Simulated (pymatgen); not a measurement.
# Li₂MnBr₄: X-ray and neutron lines compared

Li₂MnBr₄, orthorhombic, space group Imm2 (No. 44); a = 5.534 Å, b = 10.947 Å and c = 5.539 Å (computed by DFT). Both patterns were computed from this one structure by kinematic theory, for Cu Kα₁ radiation (1.5406 Å) and neutrons of 2.41 Å (nuclear scattering alone). The axis d doesn’t depend on the wavelength, so lines of the same planes stand at the same place.

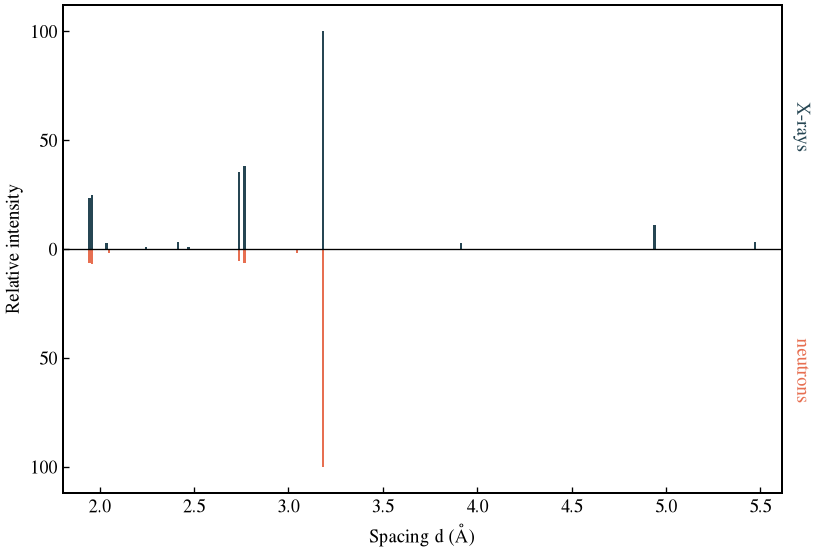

(121), at d = 3.184 Å, is the strongest line with both in the range shown. (200) goes from 38 % with X-rays to 6 % with neutrons. X-rays scatter from electrons, so Br with 35 of them outweighs Li with 3, and the atoms' scattering falls off towards small d. Neutrons scatter from nuclei, without such a fall-off, and with scattering lengths that have nothing to do with the number of electrons: 6.8 fm for Br, −3.7 fm for Mn and −1.9 fm for Li. The negative sign of Mn and Li means a phase opposite to that of the other nuclei. The X-ray pattern was computed with B factors of 1.1 to 1.9 Å², the neutron pattern with B factors of 0.7 to 1.3 Å². Both patterns are scaled to their strongest line in the range shown; lines under about 1 % are missing. The run says nothing on whether this crystal structure is the stable one.

What the underlying runs cost (pymatgen, Li2MnBr4), all on 1 thread of Arm Neoverse V1, shared host:

| run | wall time |
| --- | --- |
| X-ray powder pattern | 1.5 s |
| neutron powder pattern | 1.6 s |
